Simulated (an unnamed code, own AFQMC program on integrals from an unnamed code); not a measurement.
# AlBH2 (singlet): AFQMC on the coupled-cluster ladder at distance B1–Al2 = 3.257 Å, cc-pVDZ, part 2 of 2

unnamed code, Gaussian basis, and an in-house AFQMC program on its integrals; all values are calculated; cc-pVDZ, frozen cores.

### Step 13. CCSDT(Q) on UHF

in.yaml reads:

```yaml
crystal:
  periodic: [false, false, false]
  atoms:
    - {symbol: B, position_ang: [0.000000, -0.381733, 2.259990]}
    - {symbol: Al, position_ang: [0.000000, 0.177628, -0.948618]}
    - {symbol: H, position_ang: [0.000000, 0.221627, 3.294000]}
    - {symbol: H, position_ang: [0.000000, -0.882158, -2.140751]}
basis:
  gaussian: {orbitals: cc-pVDZ}
magnetization: {spin_polarized: true, initial_magnetization: 0}
correlation: {method: ccsdt_q, electrons: outside_noble_gas}
```

Started as:

```bash
$ dft run in.yaml --threads 1 --pin off --events-out ev --progress --plain --max-ram 1382MiB
```

The log of the run, shortened:

```text
Functional definition: HF
  name "HF"
  cite "Fock, Z. Phys. 61, 126 (1930) doi:10.1007/BF01340294"
  parent pbe
[...]
765 factors; integrals over basis functions are off by at most 1.6e-7 eV
[...]
mean field -7281.44322249 eV, -267.5881028872 hartree, gradient 3.7e-8 eV, S^2 0.762243; 20 other end points of the search recorded, 0 dependent functions left out
determinant -7281.44322249 eV, -267.5881028872 hartree, with singles and doubles -7285.51044499 eV, -267.7375705569 hartree
determinant -7281.44094546 eV, -267.5880192076 hartree, with singles and doubles -7285.50158591 eV, -267.7372449918 hartree
determinant -7281.44043082 eV, -267.5880002950 hartree, with singles and doubles -7285.50491343 eV, -267.7373672758 hartree
determinant -7280.15326793 eV, -267.5406979312 hartree, with singles and doubles -7284.16451522 eV, -267.6881085504 hartree
[...]
determinant -7281.44322249 eV, -267.5881028872 hartree, with singles and doubles -7285.61937837 eV, -267.7415737847 hartree
determinant -7281.44094546 eV, -267.5880192076 hartree, with singles and doubles -7285.58051591 eV, -267.7401456160 hartree
determinant -7281.44043082 eV, -267.5880002950 hartree, with singles and doubles -7285.59225094 eV, -267.7405768701 hartree
6 core orbitals not correlated: weight in the atoms' cores, before any rotation towards them, 1.000 or more for the frozen orbitals, at most 0.000 for the correlated occupied ones
reference -7281.44094546 eV, -267.5880192076 hartree; 4, 4 occupied and 32, 32 virtual orbitals, 765 factors
second order -2.71031648 eV of doubles, -0.00000000 eV of singles
cycle   1  -3.41913771 eV  change   -7.1e-1 eV  update   9.2e-2
[...]
cycle  37  -4.32328363 eV  change   -3.1e-7 eV  update   3.7e-7
perturbative correction -0.01003542 eV, -0.0003687948 hartree
Total energy: -7285.77426451 eV, -267.7472657455 hartree
```

It took 18 s on 1 thread of Intel Xeon Platinum 8488C (Sapphire Rapids), shared host.

From the report: ⟨S²⟩ of the determinant 0.711 (pure singlet: 0.00); correlation -4.3333 eV; T1 0.128; largest double amplitude 0.13. The determinant is far from a pure spin state, so its energy mixes those of several spin states (harmless only where they are near-degenerate, as at dissociation).

### Step 14. Phaseless AFQMC, CISD trial on UHF

It reads the integrals that the CCSD(T) run on this determinant wrote.

Started as:

```bash
$ afqmc ham --method phaseless --trial cisd --walkers 60 --populations 1 --least-time 40 --time-step 0.005 --steps-per-block 50 --equilibration-blocks 40 --max-blocks 300 --target-error 0.00068 --factor-cut 1e-05 --start spin_pure --seed 4889 --release-times 0.24,0.51,0.99,1.62,2.4 --release-step 0.03 --release-every 4 --taylor-order 6
```

The log of the run:

```text
orbitals 36  electrons 4 4  factors 254 of 401
reference energy -267.58801861 Eh
CCSD correlation -0.15212518 Eh in 20 cycles, weight of the determinant in the CISD state 0.6972
energy of the start -267.710315 Eh
 block  time / (1/Eh)  mean weight  energy / Eh
     1     0.250  1.0006  -267.720676
     2     0.500  1.0008  -267.726111
     3     0.750  0.9989  -267.731064
     4     1.000  0.9997  -267.731062
     5     1.250  1.0001  -267.734594
     6     1.500  1.0005  -267.737161
     7     1.750  1.0004  -267.736557
     8     2.000  0.9995  -267.735796
     9     2.250  1.0002  -267.738261
    10     2.500  0.9994  -267.738855
    17     4.250  0.9987  -267.749133
    25     6.250  1.0019  -267.745079
    33     8.250  0.9999  -267.738395
    41    10.250  1.0007  -267.748424
    49    12.250  0.9993  -267.736961
    57    14.250  0.9989  -267.739536
    65    16.250  1.0019  -267.752307
    73    18.250  0.9995  -267.747126
    81    20.250  0.9972  -267.764682
    89    22.250  1.0008  -267.753078
    97    24.250  1.0008  -267.747159
   105    26.250  0.9995  -267.741396
   113    28.250  1.0015  -267.745413
   121    30.250  1.0023  -267.747120
   129    32.250  1.0008  -267.742952
   137    34.250  1.0012  -267.746279
   145    36.250  0.9979  -267.755568
   153    38.250  0.9988  -267.743179
   161    40.250  1.0002  -267.742415
   169    42.250  0.9992  -267.747657
   177    44.250  0.9987  -267.744359
   185    46.250  1.0004  -267.736417
   193    48.250  1.0000  -267.745434
   201    50.250  1.0007  -267.746849
   209    52.250  0.9982  -267.756390
   217    54.250  0.9983  -267.749601
   225    56.250  0.9980  -267.744468
   233    58.250  0.9997  -267.748263
   241    60.250  0.9983  -267.751573
   249    62.250  1.0003  -267.745256
   257    64.250  1.0010  -267.752221
   265    66.250  0.9995  -267.748215
   273    68.250  1.0000  -267.748101
   281    70.250  1.0011  -267.751605
   289    72.250  0.9999  -267.754822
   297    74.250  1.0003  -267.747010
   305    76.250  1.0003  -267.742040
   313    78.250  0.9998  -267.756843
   321    80.250  0.9989  -267.743973
   329    82.250  1.0000  -267.751800
   337    84.250  1.0020  -267.746939
blocks merged  error / Eh  count
     1  0.000281  300
     2  0.000367  150
     4  0.000475  75
     8  0.000622  37
    16  0.000665  18
    32  0.000570  9
released: time / (1/Eh)  energy / Eh  error  mean overlap
  0.24  -267.747534  0.000688  1.0041
  0.51  -267.747374  0.000717  1.0041
  0.99  -267.746513  0.000506  1.0112
  1.62  -267.747000  0.000660  1.0152
  2.40  -267.747894  0.000717  1.0005
energy -267.747622 +/- 0.000665 Eh
```

Energy -7285.7840 ± 0.0181 eV. Caveats: constraint bias not in the error.

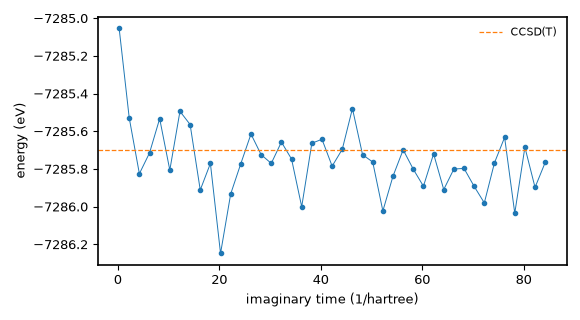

Block energies along the walk.

### Step 15. AFQMC on the ladder

On the RHF determinant, counted from CCSDT(Q) (a yardstick, not exact):

| level | energy (eV) | from CCSDT(Q) (meV) | statistical error (meV) |
| --- | --- | --- | --- |
| HF | -7281.2057 | +4571.6 |  |
| MP2 | -7284.3605 | +1416.8 |  |
| CCSD | -7285.6353 | +142.0 |  |
| CCSD(T) | -7285.7353 | +42.0 |  |
| CCSDT(Q) | -7285.7773 | 0.0 |  |
| Phaseless AFQMC, CISD trial, step 0.005, 60 walkers | -7285.7562 | +21.0 | 15.6 |

On the UHF determinant, counted from CCSDT(Q) (a yardstick, not exact):

| level | energy (eV) | from CCSDT(Q) (meV) | statistical error (meV) |
| --- | --- | --- | --- |
| HF | -7281.4409 | +4333.3 |  |
| MP2 | -7284.1512 | +1623.0 |  |
| CCSD | -7285.5805 | +193.8 |  |
| CCSD(T) | -7285.6969 | +77.3 |  |
| CCSDT(Q) | -7285.7743 | 0.0 |  |
| Phaseless AFQMC, CISD trial, step 0.005, 60 walkers | -7285.7840 | -9.7 | 18.1 |

The functionals' totals stand on their own zeros and serve differences with other points: PBE -7294.800 eV; r2SCAN -7298.417 eV; PBE0 -7295.611 eV; B3LYP -7300.789 eV; wB97M-V -7299.015 eV; B2PLYP -7295.745 eV.

### Step 16. What came out

The summary covers parts 1 to 2.

| quantity | value |
| --- | --- |
| CCSD(T) on RHF from CCSDT(Q) | +42.0 meV |
| Phaseless AFQMC, CISD trial on RHF from CCSDT(Q) | +21.0 ± 15.6 meV |
| CCSD(T) on UHF from CCSDT(Q) | +77.3 meV |
| Phaseless AFQMC, CISD trial on UHF from CCSDT(Q) | -9.7 ± 18.1 meV |

What this shows: On RHF the phaseless walk with the CISD trial lies +21.0 meV from CCSDT(Q), within three error bars. On UHF the phaseless walk with the CISD trial lies -9.7 meV from CCSDT(Q), within three error bars. Error bars are statistical and leave out the constraint, the time step and what remains of the start.
